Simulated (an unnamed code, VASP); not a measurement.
## LiH: VASP beside the unnamed code

Aim: how closely do two programs agree when they are given the same cell, functional and k mesh?

Method: plane waves, with VASP 6.6.1 beside it; single point at r2SCAN and single point at PBE, in the unnamed code.

The database entry behind the starting cell differs from later determinations by our own check (the deuteride, about 0.2 % short), so it need not match the best structure at ambient conditions.

## Step 1: Starting point

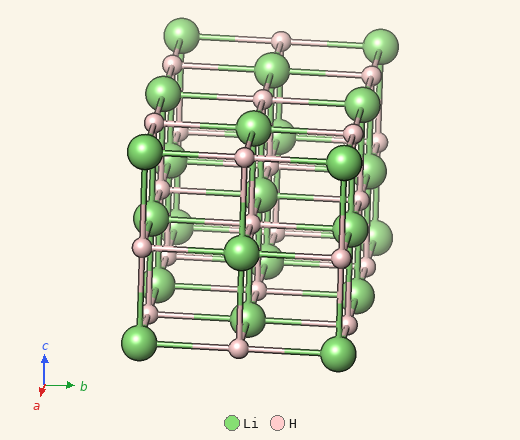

Start, viewed slightly off an axis; lithium green, hydrogen pink. 2×1×1 cells are drawn. This picture shows the conventional cell, with its axes. Some periodic images of atoms are drawn too.

## Step 2: VASP: single point, r2SCAN

With cell and atoms fixed, the geometry can't cause a difference; cores, projectors, grids and the points listed under the comparison can.

Lines of VASP's logs that name or quote its potential files are left out.

File INCAR:

```
SYSTEM = LiH
PREC = Accurate
ENCUT = 410
EDIFF = 1E-06
NELM = 100
ISMEAR = 0
SIGMA = 0.05
LREAL = .FALSE.
ALGO = Normal
METAGGA = R2SCAN
LASPH = .TRUE.
NBANDS = 7
LWAVE = .FALSE.
LCHARG = .FALSE.
KPAR = 8
```

File POSCAR:

```
LiH
1.0
    0.0000000000      1.9951720069      1.9951720069
    1.9951720069      0.0000000000      1.9951720069
    1.9951720069      1.9951720069      0.0000000000
Li H
1 1
Direct
    0.0000000000      0.0000000000      0.0000000000
    0.5000000000      0.5000000000      0.5000000000
```

File KPOINTS:

```
Automatic mesh
0
Gamma
4 4 4
0 0 0
```

PAW data sets: Li_GW and H_GW (PBE family, release 64).

The run is started by

```bash
mpirun -np 8 vasp_std
```

Numbers of over 12 decimals in the logs are rounded to 6 here.

What it wrote:

```text
[banner, memory and clock lines left out]
running    8 mpi-ranks, on    1 nodes
 distrk:  each k-point on    1 cores,    8 groups
 distr:  one band on    1 cores,    1 groups

 POSCAR found type information on POSCAR LiH
 POSCAR found :  2 types and       2 ions
|                                                                             |
|           W    W    AA    RRRRR   N    N  II  N    N   GGGG   !!!           |
|           W    W   A  A   R    R  NN   N  II  NN   N  G    G  !!!           |
|           W    W  A    A  R    R  N N  N  II  N N  N  G       !!!           |
|           W WW W  AAAAAA  RRRRR   N  N N  II  N  N N  G  GGG   !            |
|           WW  WW  A    A  R   R   N   NN  II  N   NN  G    G                |
|           W    W  A    A  R    R  N    N  II  N    N   GGGG   !!!           |
|                                                                             |
|     For optimal performance we recommend to set                             |
|       NCORE = 2 up to number-of-cores-per-socket                            |
|     NCORE specifies how many cores store one orbital (NPAR=cpu/NCORE).      |
|     This setting can greatly improve the performance of VASP for DFT.       |
|     The default, NCORE=1 might be grossly inefficient on modern             |
|     multi-core architectures or massively parallel machines. Do your        |
|     Unfortunately you need to use the default for GW and RPA                |
|     calculations (for HF NCORE is supported but not extensively tested      |
|     yet).                                                                   |
|                                                                             |

|                                                                             |
|               ----> ADVICE to this user running VASP <----                  |
|                                                                             |
|     You enforced a specific xc type in the INCAR file but a different       |
|     [... a line on the potential file left out ...]
|     I HOPE YOU KNOW WHAT YOU ARE DOING!                                     |
|                                                                             |

 LDA part: xc-table for (None), standard interpolation
 POSCAR, INCAR and KPOINTS ok, starting setup
 FFT: planning ... GRIDC
 FFT: planning ... GRID_SOFT
 FFT: planning ... GRID
 WAVECAR not read
 entering main loop
       N       E                     dE             d eps       ncg     rms          rms(c)
DAV:   1    -0.567178456346E+01   -0.56718E+01   -0.14033E+03   112   0.218E+02
DAV:   2    -0.700138793294E+01   -0.13296E+01   -0.13296E+01   140   0.177E+01
DAV:   3    -0.701349165399E+01   -0.12104E-01   -0.12104E-01   140   0.169E+00
DAV:   4    -0.701352078269E+01   -0.29129E-04   -0.29129E-04   175   0.665E-02
DAV:   5    -0.701352113648E+01   -0.35379E-06   -0.35379E-06   119   0.332E-03    0.287E+00
DAV:   6    -0.676369086867E+01    0.24983E+00   -0.14399E-01   119   0.173E+00    0.155E+00
DAV:   7    -0.670597985762E+01    0.57711E-01   -0.18813E-01   112   0.186E+00    0.225E-01
DAV:   8    -0.670830458008E+01   -0.23247E-02   -0.44985E-03   126   0.429E-01    0.765E-02
DAV:   9    -0.670852856857E+01   -0.22399E-03   -0.19933E-04   112   0.812E-02    0.108E-02
DAV:  10    -0.670848681305E+01    0.41756E-04   -0.47249E-06   126   0.152E-02    0.313E-03
DAV:  11    -0.670847973141E+01    0.70816E-05   -0.14793E-06   126   0.707E-03    0.495E-04
DAV:  12    -0.670848020587E+01   -0.47445E-06   -0.85198E-09    56   0.637E-04
   1 F= -.67084802E+01 E0= -.67084802E+01  d E =-.157472E-11
```

Parts of OUTCAR (step 2):

```text
ion  position               nearest neighbor table
   1  0.000  0.000  0.000-   2 2.00   2 2.00   2 2.00   2 2.00   2 2.00   2 2.00
   2  0.500  0.500  0.500-   1 2.00   1 2.00   1 2.00   1 2.00   1 2.00   1 2.00

  LATTYP: Found a face centered cubic cell.
 ALAT       =     3.9903440138

 Subroutine GETGRP returns: Found 48 space group operations
 (whereof 48 operations were pure point group operations)

The static configuration has the point symmetry O_h .

 Found      8 irreducible k-points:

   k-points           NKPTS =      8   k-points in BZ     NKDIM =      8   number of bands    NBANDS=      7

   dimension x,y,z NGX =    20 NGY =   20 NGZ =   20
   dimension x,y,z NGXF=    40 NGYF=   40 NGZF=   40

   ENCUT  =  410.0 eV  30.13 Ry    5.49 a.u.   4.66  4.66  4.66*2*pi/ulx,y,z

   NELECT =       2.0000    total number of electrons

 k-points in reciprocal lattice and weights: Automatic mesh
   0.00000000  0.00000000  0.00000000       0.016
   0.25000000  0.00000000  0.00000000       0.125
   0.50000000  0.00000000  0.00000000       0.062
   0.25000000  0.25000000  0.00000000       0.094
   0.50000000  0.25000000  0.00000000       0.375
  -0.25000000  0.25000000  0.00000000       0.188
   0.50000000  0.50000000  0.00000000       0.047
  -0.25000000  0.50000000  0.25000000       0.094

 average (electrostatic) potential at core
       1  -7.4027       2 -35.8954

 E-fermi :  -2.6757

 k-point     1 :       0.0000    0.0000    0.0000
  band No.  band energies     occupation
      1      -8.5011      2.00000
      2      14.7799      0.00000
      3      16.3637      0.00000
      4      16.3637      0.00000
      5      16.3637      0.00000
      6      21.1881      0.00000
    ...

 k-point     2 :       0.2500    0.0000    0.0000
  band No.  band energies     occupation
      1      -7.3701      2.00000
      2       7.6881      0.00000
      3      13.6403      0.00000
      4      15.0750      0.00000
      5      15.0750      0.00000
      6      20.5812      0.00000
    ...

 k-point     3 :       0.5000    0.0000    0.0000
  band No.  band energies     occupation
      1      -5.5444      2.00000
      2       2.6292      0.00000
      3      12.1542      0.00000
      4      15.1279      0.00000
      5      15.1279      0.00000
      6      17.1057      0.00000
    ...

  Total       -0.0258840     -0.0258840     -0.0258840      0.0000000      0.0000000     -0.0000000
  in kB       -2.6107847     -2.6107847     -2.6107847      0.0000000      0.0000000     -0.0000000
  external PRESSURE =      -2.6107847 kB  Pullay stress =       0.0000000 kB

  energy-cutoff  :      410.00
  volume of cell :       15.88
      direct lattice vectors                 reciprocal lattice vectors
     0.000000000  1.995172007  1.995172007    -0.250604960  0.250604960  0.250604960
     1.995172007  0.000000000  1.995172007     0.250604960 -0.250604960  0.250604960
     1.995172007  1.995172007  0.000000000     0.250604960  0.250604960 -0.250604960

 POSITION                                       TOTAL-FORCE (eV/Angst)
 -----------------------------------------------------------------------------------
      0.00000      0.00000      0.00000         0.000000      0.000000      0.000000
      1.99517      1.99517      1.99517        -0.000000     -0.000000     -0.000000
 -----------------------------------------------------------------------------------
    total drift:                                0.000000      0.000000      0.000000

  FREE ENERGIE OF THE ION-ELECTRON SYSTEM (eV)
  ---------------------------------------------------
  free  energy   TOTEN  =        -6.7084802059 eV

  energy  without entropy=       -6.7084802059  energy(sigma->0) =       -6.70848021

[... 3 further parts left out ...]
```

The run ends at a pressure of -0.26 GPa.

## Step 3: unnamed code: single point, r2SCAN

The unnamed code runs on its default PAW (the set named soft_2) files.

The same cell, functional, mesh and smearing now go to the unnamed code, which takes its cutoff from its data sets.

File input.yaml:

```yaml
crystal:
  lattice:
    - [0.0, 1.9951720069, 1.9951720069]
    - [1.9951720069, 0.0, 1.9951720069]
    - [1.9951720069, 1.9951720069, 0.0]
  atoms:
    - { symbol: Li, position: [0.0, 0.0, 0.0] }
    - { symbol: H, position: [0.5, 0.5, 0.5] }
hamiltonian:
  xc: r2scan
  pseudopotentials: { kind: paw }
kpoints:
  mp_grid: { grid: [4, 4, 4] }
scf:
  occupations: { method: gaussian, width: 0.05 }
  n_extra_bands: 4
output:
  forces: true
  stress: true
  eigenvalues: true
  write_density: true
  write_potential: true
  elf: true
  volumetric_format: npy
```

The run is started by

```bash
dft run input.yaml --threads 2 --pin off --max-ram 4608MiB --backend cpu --events-out ev --progress --plain --runs-dir out
```

What it wrote:

```text
scf.n_extra_bands = 4 over 2 filled bands (N_el = 4.0): the run solves 6 bands
Engine: dft, aarch64-unknown-linux-gnu
Pseudopotentials: kind: paw
Pseudopotential: Li, paw, valence charge 3, recommended cutoff 500 eV (meta_gga), Li.paw
Pseudopotential: H, paw, valence charge 1, recommended cutoff 500 eV (meta_gga), H.paw
Functional definition: r2SCAN
  parameter k0 = 0.174
  parameter k1 = 0.065
  parameter a1 = 4.9479
  exchange = r2scan_x(k0 = k0, k1 = k1, a1 = a1)
  correlation = r2scan_c
Crystal: 2 atoms, lattice volume = 15.884 Å³
Basis set: ecut = 500 eV, 411 PW (Γ), exchange–correlation on 96×96×96 points (64 copies of the dense FFT grid, shifted against one another)
Bands: 6, of which v1, the nominal top of the filled ones, is band 2 counted from 1 (1 counted from 0)
Symmetry: 48 space group operations
Space group: Fm-3m (ITA 225), of the structure as read, at distance tolerance 2.5e-5 Å
k-points: 8 of 64
Non-local potential: Li, projectors of the file, l = 0: 3, l = 1: 2, l = 2: 1
Non-local potential: H, projectors of the file, l = 0: 2, l = 1: 1
PAW form: soft (Blöchl's): semilocal exchange-correlation on the pseudo side does not see the compensation charge
PAW one-centre angular grid: Li, 302 points (default); XC on 327 of its mesh's 2665 points in the sphere
PAW one-centre angular grid: H, 302 points (default); XC on 160 Gauss nodes
Initial density: superposition of atomic densities (neutral atoms: chi_scale 0, normalization atom), corrected by the library's trained network
Initial wavefunctions: pseudopotential atomic-orbital guess
Functional: x = r2scan, c = r2scan; τ floored in thin density (d = 2e-4 eV/Å³)
SCF iter   1: F=—  HF=-221.962312 eV  |F-HF|=—  |Δ(HF+E_count)|=         —  Δρ=4.51e-3  dr2=2.61e-3  dr2_τ=2.30e-3  ethr=1.77e-3  ⟨swp⟩=5.0  Hψ=390  notcnv=0
preconditioner: auto → none  [insulator: Δε(μ)=3.330 eV  Ē_g=15.276 eV  σ=0.050 eV  W_gap=1.00  n_scr=0 (ndim 8)  ℏωp=13.2 eV  f_vac=0.000  D(μ)=0.00/eV (n_scr^D=0)  ε∞_Penn≈1.7]
SCF iter   2: F=—  HF=-222.003486 eV  |F-HF|=—  |Δ(HF+E_count)|=   4.12e-2  Δρ=3.16e-3  dr2=1.57e-3  dr2_τ=1.21e-5  ethr=6.53e-5  ⟨swp⟩=2.0  Hψ=160  notcnv=0
SCF iter   3: F=—  HF=-222.004006 eV  |F-HF|=—  |Δ(HF+E_count)|=   5.20e-4  Δρ=2.13e-3  dr2=6.80e-4  dr2_τ=1.17e-5  ethr=3.92e-5  ⟨swp⟩=2.0  Hψ=88  notcnv=0
SCF iter   4: F=—  HF=-222.004097 eV  |F-HF|=—  |Δ(HF+E_count)|=   9.10e-5  Δρ=6.50e-4  dr2=6.00e-5  dr2_τ=8.09e-7  ethr=1.70e-5  ⟨swp⟩=2.6  Hψ=67  notcnv=0
SCF iter   5: F=—  HF=-222.004098 eV  |F-HF|=—  |Δ(HF+E_count)|=   7.75e-7  Δρ=7.61e-6  dr2=2.26e-9  dr2_τ=4.32e-9  ethr=1.50e-6  ⟨swp⟩=1.9  Hψ=55  notcnv=0
SCF iter   6: F=-222.004098 eV  HF=-222.004098 eV  |F-HF|=2.63e-9  |Δ(HF+E_count)|=   6.80e-8  Δρ=6.17e-6  dr2=6.25e-9  dr2_τ=6.46e-11  ethr=5.65e-11  ⟨swp⟩=3.6  Hψ=185  notcnv=0
SCF 1 converged in 6 iterations: F = -222.004098 eV  dr2 = 6.25e-9
  greatest PAW one-centre occupation: 0.999 electrons in one spin orbital (limit 2), on the Li atom at site 0 (counted from 0), in its partial waves of l = 0
SCF converged after 6 iterations
Free energy (F): -222.004098 eV
Harris-Foulkes:  -222.004098 eV  (|F-HF|=2.63e-9)
Internal energy: -222.004098 eV  (E = F + TS)
E sigma→0 (E₀):  -222.004098 eV
Fermi energy:    2.335651 eV
--- Per-component energies (eV) ---
  E_band       = -93.672283
  E_kinetic    = 36.445218
  E_local      = -124.437297  (includes V_loc(G=0)·N_el)
  E_nonlocal   = -31.750962
  E_hartree    = 34.811679
  E_xc         = -20.174137
  E_vxc        = -28.286921  (∫ρ·V_xc dr)
  E_paw        = -22.375664  (= ΣΔE_a)
  E_vpaw       = -16.657208  (= ΣTr[D̂ρ^β])
  E_aug_tail   = -0.000447  (compensation charges beyond the density's cutoff)
  E_vtau       = 1.391973  (kinetic-family band-sum trace: ∫τ·v_τ [+ j·A + Jᵃ·Aᵃ] dr)
  E_ewald      = -94.522488
  E_smearing   = -0.000000  (= −TS)
  E_closure    = 0.000000  (closes the sum)
  Σ components = -222.004098   (vs F -222.004098, Δ=0.00e0)
--- Forces (eV/Å), atoms counted from 1 ---
  atom   1  Li    -0.00000000     0.00000000     0.00000000
  atom   2  H      0.00000000    -0.00000000    -0.00000000
  max |Σ_I F_I| component: 1.18e-30 eV/Å
--- Stress (GPa, compression-positive) ---
        0.713845      -0.000000       0.000000
       -0.000000       0.713845      -0.000000
        0.000000      -0.000000       0.713845
  P = ⅓ Tr σ = 0.7138 GPa (7.138 kbar)
--- Band table (eV; the first three rows and the last of 8) ---
  k-point 0: bands = ["-45.0603", "-5.0533", "18.2305", "19.8407", "19.8407", "19.8407"]
  k-point 1: bands = ["-45.0366", "-3.9300", "11.1418", "17.0665", "18.5497", "18.5497"]
  k-point 2: bands = ["-45.0130", "-2.1147", "6.0898", "15.5636", "18.6121", "18.6121"]
  k-point 7: bands = ["-44.9985", "0.3029", "6.5386", "6.5386", "13.3314", "19.8595"]
```

The job ended after 0.41 s (2 threads of Arm Neoverse V2, shared host; peak memory 0.25 GiB).

The run ends at a pressure of 0.71 GPa.

## Step 4: Differences

Known differences besides the PAW data sets themselves: VASP keeps PBE cores, the unnamed code makes them for the functional; the data sets hold 4 valence electrons in the unnamed code (default PAW (the set named soft_2) files) and 2 in VASP; the cutoff is 500 eV in the unnamed code and 410 eV in VASP. Total energies have different zeros and are not compared.

Compared:

| quantity | unnamed code | VASP | difference |
| --- | --- | --- | --- |
| gap on the k mesh (eV) | 3.616 | 3.596 | +0.020 |

## Step 5: Further runs

An all-electron run, which needs no data sets, serves as referee.

| run | difference in gap on the k mesh (eV) |
| --- | --- |
| as above | 0.020 |
| unnamed code's all-electron LAPW method | 0.024 |

The further unnamed-code run took 1.1 s on 2 threads of Arm Neoverse V2, shared host.

## Step 6: unnamed code: single point, PBE

With cell and atoms fixed, the geometry can't cause a difference; cores, projectors, grids and the points listed under the comparison can. The cell compared in this pair holds 17.41 Å³, against 15.88 Å³ for the pair before.

input.yaml, the sections that differ from step 3:

```yaml
crystal:
  lattice:
    - [0.0, 2.0569171532, 2.0569171532]
    - [2.0569171532, 0.0, 2.0569171532]
    - [2.0569171532, 2.0569171532, 0.0]
  atoms:
    - { symbol: Li, position: [0.0, 0.0, 0.0] }
    - { symbol: H, position: [0.5, 0.5, 0.5] }
hamiltonian:
  xc: pbe
  pseudopotentials: { kind: paw }
output:
  forces: true
  stress: true
  eigenvalues: true
# kpoints, scf: as in step 3
```

What it wrote:

```text
[...]
Crystal: 2 atoms, lattice volume = 17.405 Å³
Basis set: ecut = 420 eV, 331 PW (Γ), exchange–correlation on 40×40×40 points (8 copies of the dense FFT grid, shifted against one another)
Bands: 6, of which v1, the nominal top of the filled ones, is band 2 counted from 1 (1 counted from 0)
[... 1 set-up line as in the run before ...]
[...]
k-points: 8 of 64
[...]
Free energy (F): -221.369155 eV
[...]
Internal energy: -221.369155 eV  (E = F + TS)
E sigma→0 (E₀):  -221.369155 eV
Fermi energy:    1.867453 eV
[...]
--- Stress (GPa, compression-positive) ---
       -2.245793       0.000000      -0.000000
        0.000000      -2.245793      -0.000000
        0.000000      -0.000000      -2.245793
  P = ⅓ Tr σ = -2.2458 GPa (-22.458 kbar)
--- Band table (eV; the first three rows and the last of 8) ---
[...]
[key lines of the parts left out:]
SCF converged after 6 iterations
```

The job ended after 0.67 s (2 threads; peak memory 0.23 GiB; 0.76 s of CPU time).

The run ends at a pressure of -2.25 GPa.

## Step 7: VASP: single point, PBE

The same cell, functional, mesh and smearing now go to VASP, with its own data sets and cutoff.

File INCAR:

```
SYSTEM = LiH
PREC = Accurate
ENCUT = 410
EDIFF = 1E-08
NELM = 100
ISMEAR = 0
SIGMA = 0.05
LREAL = .FALSE.
ALGO = Normal
GGA = PE
NBANDS = 7
LORBIT = 11
LWAVE = .TRUE.
LCHARG = .FALSE.
KPAR = 8
```

File POSCAR:

```
LiH
1.0
    0.0000000000      2.0569171532      2.0569171532
    2.0569171532      0.0000000000      2.0569171532
    2.0569171532      2.0569171532      0.0000000000
Li H
1 1
Direct
    0.0000000000      0.0000000000      0.0000000000
    0.5000000000      0.5000000000      0.5000000000
```

KPOINTS is that of step 2.

The run is started by

```bash
mpirun -np 8 vasp_std
```

What it wrote:

```text
[banner, memory and clock lines left out]
running    8 mpi-ranks, on    1 nodes
[...]
[... a notice as in an earlier step ...]

 LDA part: xc-table for (Slater+PW92), standard interpolation
 POSCAR, INCAR and KPOINTS ok, starting setup
[...]
entering main loop
       N       E                     dE             d eps       ncg     rms          rms(c)
DAV:   1    -0.450441206989E+01   -0.45044E+01   -0.11387E+03   126   0.194E+02
DAV:   2    -0.629691920331E+01   -0.17925E+01   -0.17925E+01   154   0.204E+01
DAV:   3    -0.630392513454E+01   -0.70059E-02   -0.70059E-02   154   0.157E+00
DAV:   4    -0.630393122185E+01   -0.60873E-05   -0.60873E-05   168   0.372E-02
[...]
DAV:  12    -0.608780139762E+01    0.10228E-06   -0.10576E-08    98   0.653E-04    0.251E-04
DAV:  13    -0.608780144895E+01   -0.51328E-07   -0.20598E-09    56   0.178E-04    0.188E-05
DAV:  14    -0.608780144999E+01   -0.10380E-08   -0.15602E-10    56   0.740E-05
   1 F= -.60878014E+01 E0= -.60878014E+01  d E =-.172108E-12
 writing wavefunctions
```

From OUTCAR (step 7):

```text
  Total       -0.3369827     -0.3369827     -0.3369827      0.0000000     -0.0000000      0.0000000
  in kB      -31.0197107    -31.0197107    -31.0197107      0.0000000     -0.0000000      0.0000000
  external PRESSURE =     -31.0197107 kB  Pullay stress =       0.0000000 kB

 POSITION                                       TOTAL-FORCE (eV/Angst)
 -----------------------------------------------------------------------------------
      0.00000      0.00000      0.00000        -0.000000     -0.000000     -0.000000
      2.05692      2.05692      2.05692         0.000000      0.000000      0.000000
 -----------------------------------------------------------------------------------
    total drift:                                0.000000      0.000000      0.000000

  FREE ENERGIE OF THE ION-ELECTRON SYSTEM (eV)
  ---------------------------------------------------
  free  energy   TOTEN  =        -6.0878014500 eV

  energy  without entropy=       -6.0878014500  energy(sigma->0) =       -6.08780145

[... 1 part as in an earlier step ...]

[... 2 further parts left out ...]
[key lines of the parts left out:]
E-fermi :  -2.5464
```

The run ends at a pressure of -3.10 GPa.

## Step 8: Comparison

What differs besides the data sets and the points named for the pairs above, as far as they apply: the cutoff is 420 eV in the unnamed code and 410 eV in VASP; VASP leaves aspherical gradient terms in its spheres out (LASPH is not set), the unnamed code keeps them. Total energies have different zeros and are not compared.

The two programs side by side:

| quantity | unnamed code | VASP | difference |
| --- | --- | --- | --- |
| gap on the k mesh (eV) | 3.028 | 3.021 | +0.007 |

## Step 9: Looking for the cause

An all-electron run, which needs no data sets, serves as referee.

| run | difference in gap on the k mesh (eV) |
| --- | --- |
| as above | 0.0071 |
| unnamed code's all-electron LAPW method | 0.0058 |

The further unnamed-code run took 0.33 s on 2 threads of Arm Neoverse V2, shared host.

## Step 10: Outcome

| Property | Result |
| --- | --- |
| difference in gap on the k mesh (single point, r2SCAN) | 0.020 eV |
| difference in gap on the k mesh (single point, PBE) | 0.0071 eV |

In words: The difference in gap on the k mesh is 0.020 eV (single point, r2SCAN), within the 0.08 eV picked in this series as the mark of a large difference. For single point, r2SCAN: no further run halves the difference in gap on the k mesh; only the unnamed code's side was varied. The all-electron run, which needs no data set, lies 0.024 eV from VASP and 0.0034 eV from the unnamed code's PAW result, so it sides with the unnamed code. For single point, PBE: no further run halves the difference in gap on the k mesh; only the unnamed code's side was varied. The all-electron run, which needs no data set, lies 0.0058 eV from VASP and 0.0013 eV from the unnamed code's PAW result, so it sides with the unnamed code. Differences of this kind measure data sets and numerical settings, not the functional's error against experiment.

[Lines on the potential files, build, host, timing and source positions are cut from VASP's logs without a mark.]

[Logs are printed without paths, hosts, clocks, repeated set-up lines and the standing remarks that a program may print on its own settings, such as how far it seeks lower states.]

[Hosts, paths, dates, database ids (printed as entryN), source tags and the programs' standing remarks are cut or masked in the printed files.]
